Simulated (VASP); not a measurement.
# Sb₂Se₃: density of states

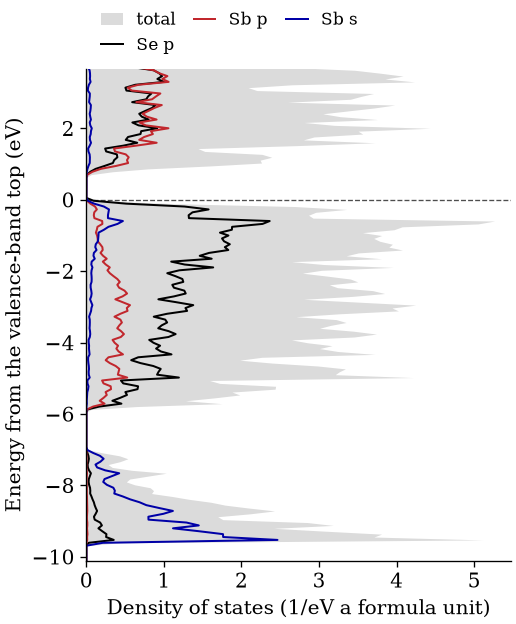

Antimonselite (Sb₂Se₃) (space group Pnma, No. 62), a = 11.287 Å, b = 3.935 Å and c = 11.083 Å. Computed with PBEsol-D3(BJ) in VASP (3 × 8 × 3 k-points). The cell was relaxed with PBEsol-D3(BJ). Zero is the top of the valence band.

On the mesh of the run the filled and the empty states are 0.66 eV apart. A run along a band path gives 0.59 eV. The filled states reach without a break from zero down to about −5.9 eV and hold 18 electrons a formula unit; taken together they are mainly Se p (about 35 %). The next group, from −9.6 to −7.0 eV, holds 4 electrons: mainly Sb s (about 45 %). The run's other 6 electrons a formula unit lie deeper. Gaps from PBEsol tend to be too small. Shares are parts of the total, and like the curves by orbital they count only what lies inside spheres round the atoms. The run leaves out spin–orbit coupling, which for Sb splits and shifts bands noticeably.

Measured cost: 2.1 min on 8 MPI ranks of AMD EPYC 7R43 (Zen 3), shared host (VASP, SCF and DOS, PBEsol+D3(BJ), Sb2Se3, 20 atoms, k-mesh 3×8×3, cutoff 400 eV).
